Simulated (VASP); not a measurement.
# Bands of FeSi along high-symmetry lines by spin

FeSi (space group P2₁3, No. 198), a = 4.415 Å. An SCAN calculation by VASP (5 × 5 × 5 k-points). The cell of 8 atoms carries a moment of 4.14 μB. Zero is the Fermi level, the same for both spins.

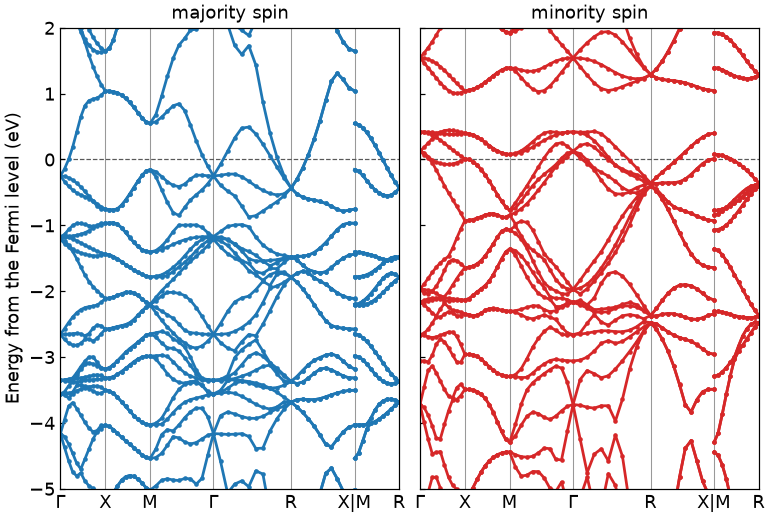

Two majority bands cross the Fermi level. Five minority bands cross the Fermi level. The bands are those of this one magnetic state; whether another order of the moments lies lower isn't tested here.

Measured cost: 2.5 min on 4 MPI ranks of Intel Xeon 6975P-C (Granite Rapids), shared host (VASP, SCF and bands, SCAN, spin-polarised, FeSi, 8 atoms, k-mesh 5×5×5, cutoff 400 eV).
